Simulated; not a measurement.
# SiC: geometry relaxation

SiC (2 atoms in the cell), computed with DFT, PBE, dispersion d4, plane waves, PAW, no spin polarisation.

The structure derives from a Materials Project entry. Figures and captions count atoms from 1; the log counts them from 0 in places.

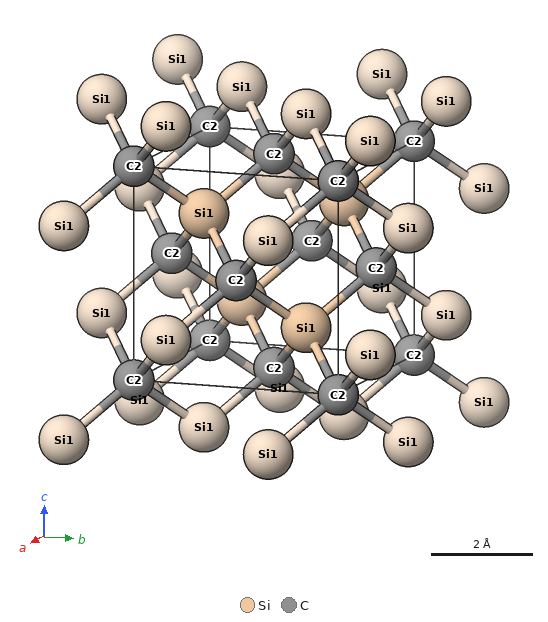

*The structure as given in the input (ball-and-stick view of the cell 4 times as large as that of the calculation, set on its symmetry axes, seen slightly off an axis; neighbours outside the cell are drawn fainter; atoms are numbered from 1 in the order of the input).*

**Input**
```yaml
crystal:
  lattice:
    - [0.0, 2.17699662, 2.17699662]
    - [2.17699662, 0.0, 2.17699662]
    - [2.17699662, 2.17699662, 0.0]
  atoms:
    - { symbol: Si, position: [0.75, 0.75, 0.75] }
    - { symbol: C, position: [0.0, 0.0, 0.0] }
basis:
  ecutwfc: 420
kpoints:
  mp_grid: { grid: [10, 10, 10] }
hamiltonian:
  xc: pbe
  dispersion: d4
scf:
  occupations: { method: gaussian, width: 0.02 }
output:
  forces: true
  eigenvalues: true
  stress: true
relax:
  adjacent_minimum: "off"
  f_tol: 0.005
  max_steps: 80
  cell: { stress_tol: 0.05 }
```

Run as:
```bash
dft run input.yaml --threads 8 --pin off --max-ram 20480MiB --backend cpu --events-out ev --progress --plain --runs-dir out
```

**What the program printed**
```
Engine: dft, x86_64-unknown-linux-gnu
Pseudopotentials: kind: paw
Pseudopotential: Si, paw, valence charge 4, recommended cutoff 420 eV (normal), Si.paw
Pseudopotential: C, paw, valence charge 4, recommended cutoff 420 eV (normal), C.paw
Functional definition: PBE
  parameter kappa = 0.804
  parameter beta = 0.06672455060314922
  exchange = pbe_x(kappa = kappa, mu = beta*pi^2/3)
  correlation = pbe_c(beta = beta)
Crystal: 2 atoms, lattice volume = 20.635 Å³
Basis set: ecut = 420 eV, 411 PW (Γ), exchange–correlation on 48×48×48 points (8 copies of the dense FFT grid, shifted against one another)
Bands: 8, of which v1, the nominal top of the filled ones, is band 4 counted from 1 (3 counted from 0)
Symmetry: 24 space group operations
Space group: F-43m (ITA 216), of the structure as read, at distance tolerance 2.7e-5 Å
k-points: 47 of 1000 (time reversal used)
Non-local potential: Si, projectors of the file, l = 0: 2, l = 1: 2, l = 2: 2
Non-local potential: C, projectors of the file, l = 0: 2, l = 1: 2, l = 2: 1
PAW form: soft (Blöchl's): semilocal exchange-correlation on the pseudo side does not see the compensation charge
PAW one-centre angular grid: Si, 110 points (default); XC on 64 Gauss nodes
PAW one-centre angular grid: C, 110 points (default); XC on 64 Gauss nodes
Initial density: superposition of atomic densities (neutral atoms: chi_scale 0, normalization atom), corrected by the library's trained network
Initial wavefunctions: pseudopotential atomic-orbital guess
Functional: x = pbe(κ = 0.804, μ = 0.2195149727645171), c = pbe(β = 0.06672455060314922)
SCF iter   1: F=—  HF=-887.815862 eV  |F-HF|=—  |Δ(HF+E_count)|=         —  Δρ=2.24e-3  dr2=1.05e-3  ethr=1.77e-3  ⟨swp⟩=6.1  Hψ=3153  notcnv=0
preconditioner: auto → none  [insulator: Δε(μ)=1.334 eV  Ē_g=14.065 eV  σ=0.020 eV  W_gap=1.00  n_scr=0 (ndim 8)  ℏωp=23.1 eV  f_vac=0.000  D(μ)=0.00/eV (n_scr^D=0)  ε∞_Penn≈3.7]
SCF iter   2: F=—  HF=-887.815853 eV  |F-HF|=—  |Δ(HF+E_count)|=   9.03e-6  Δρ=8.34e-4  dr2=8.91e-5  ethr=1.32e-5  ⟨swp⟩=2.4  Hψ=1068  notcnv=0
SCF iter   3: F=—  HF=-887.815864 eV  |F-HF|=—  |Δ(HF+E_count)|=   1.09e-5  Δρ=3.58e-4  dr2=6.41e-6  ethr=1.11e-6  ⟨swp⟩=2.6  Hψ=558  notcnv=0
SCF iter   4: F=—  HF=-887.815890 eV  |F-HF|=—  |Δ(HF+E_count)|=   2.62e-5  Δρ=4.16e-5  dr2=3.06e-7  ethr=8.01e-8  ⟨swp⟩=2.1  Hψ=550  notcnv=0
iter 5 did not close the SCF: its close was put off for the readings that it lacked (scf_convergence_deferred on its scf_iter line)
SCF iter   5: F=-887.815890 eV  HF=-887.815890 eV  |F-HF|=1.82e-9  |Δ(HF+E_count)|=   1.54e-7  Δρ=2.94e-6  dr2=7.35e-10  ethr=3.82e-9  ⟨swp⟩=2.2  Hψ=552  notcnv=0
SCF iter   6: F=-887.815890 eV  HF=-887.815890 eV  |F-HF|=3.22e-11  |Δ(HF+E_count)|=   1.37e-9  Δρ=3.21e-7  dr2=9.14e-12  ethr=9.18e-12  ⟨swp⟩=1.5  Hψ=1125  notcnv=0
SCF 1 converged in 6 iterations: F = -887.815890 eV  dr2 = 9.14e-12
  greatest PAW one-centre occupation: 0.645 electrons in one spin orbital (limit 2), on the C atom at site 1 (counted from 0), in its partial waves of l = 0
relax step   1: F+E_penalty+E_count = -887.81589034 eV  Δ(F+E_penalty+E_count) = +0.000e0 eV  max|allowed force component| = 4.256e-16 eV/Å  Δτ_max = 0.0000 Å  P = -0.348 GPa  Ω = 20.635 Å³  (6 SCF iters, dr2 threshold 1.00e-7 eV, accepted)
Crystal: 2 atoms, lattice volume = 20.618 Å³
Initial density: handed on by an earlier stage of this run
Initial wavefunctions: those handed on with the density
iter 1 solved again at ethr=1.39e-7 eV; its pass at ethr=3.10e-3 eV (dr2=1.11e-5 eV) is discarded
SCF iter   1: F=—  HF=-887.815948 eV  |F-HF|=—  |Δ(HF+E_count)|=         —  Δρ=2.08e-4  dr2=1.09e-5  ethr=1.39e-7  ⟨swp⟩=1.0  Hψ=3117  notcnv=0
preconditioner: auto → none  [insulator: Δε(μ)=1.359 eV  Ē_g=14.080 eV  σ=0.020 eV  W_gap=1.00  n_scr=0 (ndim 8)  ℏωp=23.1 eV  f_vac=0.000  D(μ)=0.00/eV (n_scr^D=0)  ε∞_Penn≈3.7]
SCF iter   2: F=—  HF=-887.815948 eV  |F-HF|=—  |Δ(HF+E_count)|=   3.24e-7  Δρ=5.13e-5  dr2=4.54e-7  ethr=1.36e-7  ⟨swp⟩=2.5  Hψ=544  notcnv=0
SCF iter   3: F=-887.815948 eV  HF=-887.815948 eV  |F-HF|=6.59e-9  |Δ(HF+E_count)|=   1.35e-7  Δρ=1.54e-5  dr2=4.35e-8  ethr=2.50e-9  ⟨swp⟩=4.8  Hψ=1707  notcnv=0
SCF 2 converged in 3 iterations: F = -887.815948 eV  dr2 = 4.35e-8
  greatest PAW one-centre occupation: 0.646 electrons in one spin orbital (limit 2), on the C atom at site 1 (counted from 0), in its partial waves of l = 0
relax step   2: F+E_penalty+E_count = -887.81594796 eV  Δ(F+E_penalty+E_count) = -5.762e-5 eV  max|allowed force component| = 1.411e-16 eV/Å  Δτ_max = 0.0000 Å  P = -0.166 GPa  Ω = 20.618 Å³  energy of the carried Pulay correction = +3.041e-5 eV  (3 SCF iters, dr2 threshold 2.00e-7 eV, accepted)
Crystal: 2 atoms, lattice volume = 20.603 Å³
iter 1 solved again at ethr=1.22e-7 eV; its pass at ethr=3.10e-3 eV (dr2=9.75e-6 eV) is discarded
SCF iter   1: F=—  HF=-887.815983 eV  |F-HF|=—  |Δ(HF+E_count)|=         —  Δρ=1.92e-4  dr2=9.58e-6  ethr=1.22e-7  ⟨swp⟩=1.0  Hψ=3117  notcnv=0
preconditioner: auto → none  [insulator: Δε(μ)=1.358 eV  Ē_g=14.087 eV  σ=0.020 eV  W_gap=1.00  n_scr=0 (ndim 8)  ℏωp=23.1 eV  f_vac=0.000  D(μ)=0.00/eV (n_scr^D=0)  ε∞_Penn≈3.7]
SCF iter   2: F=—  HF=-887.815984 eV  |F-HF|=—  |Δ(HF+E_count)|=   8.76e-7  Δρ=5.19e-5  dr2=4.37e-7  ethr=1.20e-7  ⟨swp⟩=2.6  Hψ=548  notcnv=0
SCF iter   3: F=-887.815983 eV  HF=-887.815983 eV  |F-HF|=4.11e-9  |Δ(HF+E_count)|=   1.15e-7  Δρ=1.76e-5  dr2=5.55e-8  ethr=8.57e-10  ⟨swp⟩=4.8  Hψ=1682  notcnv=0
SCF 3 converged in 3 iterations: F = -887.815983 eV  dr2 = 5.55e-8
relax step   3: F+E_penalty+E_count = -887.81598343 eV  Δ(F+E_penalty+E_count) = -3.547e-5 eV  max|allowed force component| = 6.708e-17 eV/Å  Δτ_max = 0.0000 Å  P = +0.001 GPa  Ω = 20.603 Å³  energy of the carried Pulay correction = +5.800e-5 eV  (3 SCF iters, dr2 threshold 6.85e-8 eV, accepted)
Initial wavefunctions: pseudopotential atomic-orbital guess (no wavefunctions were taken with the density)
iter 1 solved again at ethr=8.90e-8 eV; its pass at ethr=3.10e-3 eV (dr2=7.12e-6 eV) is discarded
SCF iter   1: F=—  HF=-887.815826 eV  |F-HF|=—  |Δ(HF+E_count)|=         —  Δρ=2.57e-5  dr2=6.72e-8  ethr=8.90e-8  ⟨swp⟩=3.0  Hψ=4218  notcnv=0
preconditioner: auto → none  [insulator: Δε(μ)=1.356 eV  Ē_g=14.086 eV  σ=0.020 eV  W_gap=1.00  n_scr=0 (ndim 8)  ℏωp=23.1 eV  f_vac=0.000  D(μ)=0.00/eV (n_scr^D=0)  ε∞_Penn≈3.7]
SCF iter   2: F=—  HF=-887.815830 eV  |F-HF|=—  |Δ(HF+E_count)|=   3.92e-6  Δρ=1.20e-5  dr2=1.47e-8  ethr=8.40e-10  ⟨swp⟩=2.0  Hψ=553  notcnv=0
SCF iter   3: F=—  HF=-887.815830 eV  |F-HF|=—  |Δ(HF+E_count)|=   7.73e-9  Δρ=3.21e-6  dr2=1.96e-9  ethr=1.84e-10  ⟨swp⟩=2.4  Hψ=581  notcnv=0
SCF iter   4: F=—  HF=-887.815830 eV  |F-HF|=—  |Δ(HF+E_count)|=  5.06e-10  Δρ=5.60e-7  dr2=2.18e-11  ethr=2.45e-11  ⟨swp⟩=2.5  Hψ=543  notcnv=0
SCF iter   5: F=-887.815830 eV  HF=-887.815830 eV  |F-HF|=6.82e-13  |Δ(HF+E_count)|=  5.98e-11  Δρ=1.17e-7  dr2=1.22e-12  ethr=1.00e-12  ⟨swp⟩=5.0  Hψ=1312  notcnv=0
SCF 4 converged in 5 iterations: F = -887.815830 eV  dr2 = 1.22e-12
relax step   4: F+E_penalty+E_count = -887.81582978 eV  Δ(F+E_penalty+E_count) = +1.537e-4 eV  max|allowed force component| = 1.018e-16 eV/Å  Δτ_max = 0.0000 Å  P = -0.006 GPa  Ω = 20.603 Å³  stress off target by 5.81e-3 GPa  SCF on the basis re-selected at this cell (its energy is not comparable with the rows above)  (5 SCF iters)
```

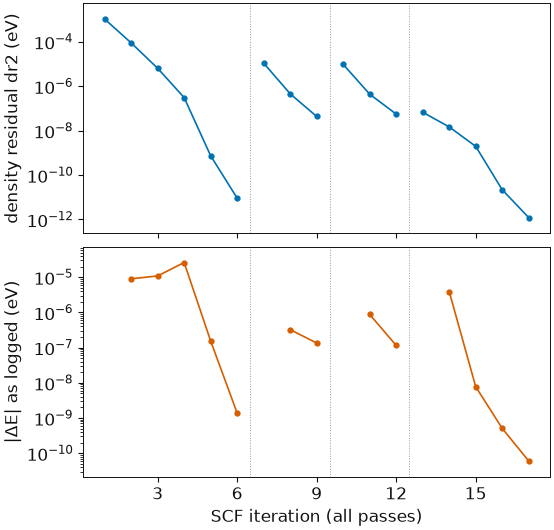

*Convergence of the self-consistent field: density residual dr2 and size of the energy change against the SCF iteration. The dotted lines part the SCF passes of the relaxation: geometry steps, rejected trials and re-solves on a re-selected basis.*

The passes take 6, 3, 3 and 5 iterations.

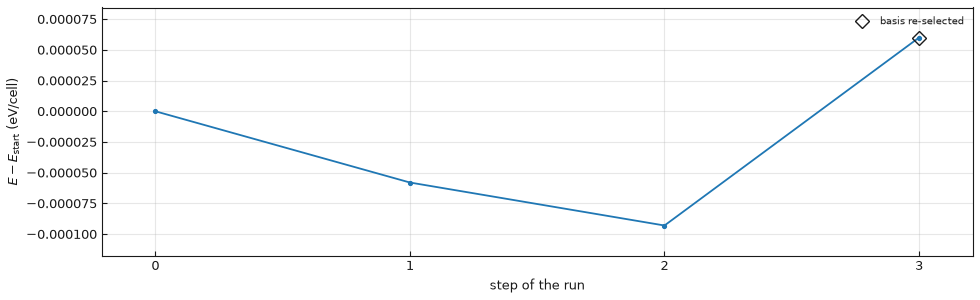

*Progress of the relaxation, step by step (the first geometry is step 0 here and step 1 in the log).*

Over 2 geometry steps the energy falls by 0.1 meV per cell of the calculation. All forces vanish by symmetry, so only the cell relaxes. The pressure goes from −0.35 to −0.01 GPa. No atom moves by more than 0.005 Å relative to the cell. A last SCF at the same geometry on a re-selected plane-wave basis shifts the energy by +0.2 meV per cell of the calculation.

```
basis re-selected at this cell: Δ(F+E_penalty+E_count) = +1.537e-4 eV, ΔP = -0.007 GPa vs the last step (what re-selecting the basis moved, of the pressure what is left beyond the Pulay correction that the steps carried, after the strain that the cell walked since its last selection, with what the two solves' SCF thresholds leave and, on support functions, any second-order correction that the steps lacked; it is no measure of the basis error at this ecutwfc). This SCF's stress stands 5.81e-3 GPa from its target on what of the cell is left free (relax.cell.stress_tol is 5.00e-2 GPa) and its largest allowed force component is 1.02e-16 eV/Å (relax.f_tol is 5.00e-3 eV/Å): within both
SCF converged after 5 iterations
Free energy (F): -887.815830 eV
Harris-Foulkes:  -887.815830 eV  (|F-HF|=6.82e-13)
Internal energy: -887.815830 eV  (E = F + TS)
E sigma→0 (E₀):  -887.815830 eV
Fermi energy:    10.212000 eV
--- Per-component energies (eV) ---
  E_band       = 29.041636
  E_kinetic    = 135.959815
  E_local      = -104.144858  (includes V_loc(G=0)·N_el)
  E_nonlocal   = 51.903532
  E_hartree    = 32.014957
  E_xc         = -105.581237
  E_vxc        = -109.471362  (∫ρ·V_xc dr)
  E_paw        = -612.111823  (= ΣΔE_a)
  E_vpaw       = -9.235414  (= ΣTr[D̂ρ^β])
  E_aug_tail   = 0.000014  (compensation charges beyond the density's cutoff)
  E_ewald      = -285.195213
  E_disp       = -0.661017  (pairwise vdW)
  E_smearing   = -0.000000  (= −TS)
  E_closure    = 0.000000  (closes the sum)
  Σ components = -887.815830   (vs F -887.815830, Δ=0.00e0)
--- Forces (eV/Å), atoms counted from 1 ---
  atom   1  Si     0.00000000     0.00000000    -0.00000000
  atom   2  C     -0.00000000     0.00000000     0.00000000
  max |Σ_I F_I| component: 9.25e-17 eV/Å
--- Stress (GPa, compression-positive) ---
       -0.005812      -0.000000      -0.000000
       -0.000000      -0.005812      -0.000000
       -0.000000       0.000000      -0.005812
  P = ⅓ Tr σ = -0.0058 GPa (-0.058 kbar)
--- Band table (eV; the first three rows and the last of 47) ---
  k-point 0: bands = ["-5.9037", "9.5342", "9.5342", "9.5342", "15.7984", "16.8740", "16.8740", "16.8740"]
  k-point 1: bands = ["-5.7076", "8.5252", "9.4004", "9.4004", "16.0595", "17.1173", "17.1173", "17.1485"]
  k-point 2: bands = ["-5.1281", "6.4016", "9.0937", "9.0937", "15.7707", "17.4747", "17.4747", "18.3479"]
  k-point 46: bands = ["-0.6559", "2.3910", "4.7223", "4.9469", "14.2245", "17.6198", "19.5959", "20.7728"]
--- Relaxed structure (3 steps of the walk, 3 accepted, 1 SCFs on fresh bases) ---
  F+E_penalty+E_count = -887.81582978 eV   max|allowed force component| = 1.018e-16 eV/Å   (the final SCF, on the basis selected at the relaxed cell)
  cell:  # Å, volume = 20.6025 Å³
    - [-1.9107645123358472e-35, 2.1758564946237766, 2.1758564946237766]
    - [2.1758564946237766, 1.0445512667435958e-33, 2.1758564946237766]
    - [2.1758564946237766, 2.1758564946237766, 7.19721299646502e-34]
  atoms:
    - { symbol: Si, position: [0.7500000000000001, 0.7500000000000001, 0.7500000000000001] }
    - { symbol: C, position: [1.1841715572545683e-34, -1.432985814420898e-34, -2.1057058430557886e-34] }
```

**Trajectory as extended XYZ (Å, eV, eV/Å), 4 frames, from step=1 to step=4**
```
2
Lattice="0.0000 2.1770 2.1770 2.1770 0.0000 2.1770 2.1770 2.1770 0.0000" Properties=species:S:1:pos:R:3:forces:R:3 step=1 energy=-887.81589 pressure_GPa=-0.35
Si    3.2655    3.2655    3.2655    0.0000   0.0000   0.0000
C     0.0000    0.0000    0.0000    0.0000   0.0000   0.0000
2
Lattice="0.0000 2.1764 2.1764 2.1764 0.0000 2.1764 2.1764 2.1764 0.0000" Properties=species:S:1:pos:R:3:forces:R:3 step=2 energy=-887.81595 pressure_GPa=-0.17
Si    3.2646    3.2646    3.2646    0.0000   0.0000   0.0000
C     0.0000    0.0000    0.0000    0.0000   0.0000   0.0000
2
Lattice="0.0000 2.1759 2.1759 2.1759 0.0000 2.1759 2.1759 2.1759 0.0000" Properties=species:S:1:pos:R:3:forces:R:3 step=3 energy=-887.81598 pressure_GPa=0.00
Si    3.2638    3.2638    3.2638    0.0000   0.0000   0.0000
C     0.0000    0.0000    0.0000    0.0000   0.0000   0.0000
2
Lattice="0.0000 2.1759 2.1759 2.1759 0.0000 2.1759 2.1759 2.1759 0.0000" Properties=species:S:1:pos:R:3:forces:R:3 step=4 energy=-887.81583 pressure_GPa=-0.01
Si    3.2638    3.2638    3.2638    0.0000   0.0000   0.0000
C     0.0000    0.0000    0.0000    0.0000   0.0000   0.0000
```

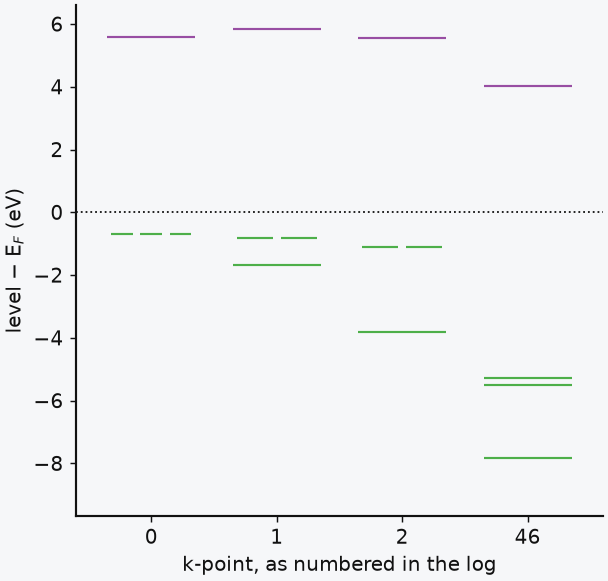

*Kohn–Sham levels near the Fermi level (dotted) at the few k-points that the log prints; levels within 0.02 eV of each other stand side by side.*

Among these points the highest filled and lowest empty levels are 4.69 eV apart; the gap on the full mesh, 1.36 eV, has an edge at a point that isn't printed.

**Key numbers**

| quantity | value |
| --- | --- |
| outcome | converged |
| space group (tolerance 0.01 Å) | F-43m (216) |
| electrons treated | 8 |
| free energy | −887.8158 eV |
| Fermi energy | 10.212 eV |
| gap on the k-point mesh | 1.36 eV |
| pressure | −0.01 GPa |
| final volume | 20.60 Å³ |
| largest force (length of the vector) at the end | under 0.001 eV/Å |
| final cell | a = 3.077 Å, b = 3.077 Å, c = 3.077 Å, α = 60.00°, β = 60.00°, γ = 60.00° |
| hardware | 8 threads of Intel Xeon @ 2.50GHz (Skylake/Cascade Lake), 189 GiB of memory available, shared host |
| wall time | 5 s (CPU time 16 s) |
| peak memory | 0.34 GiB |

**Remarks**

Settings chosen away from the usual ones: hamiltonian.dispersion set to d4.
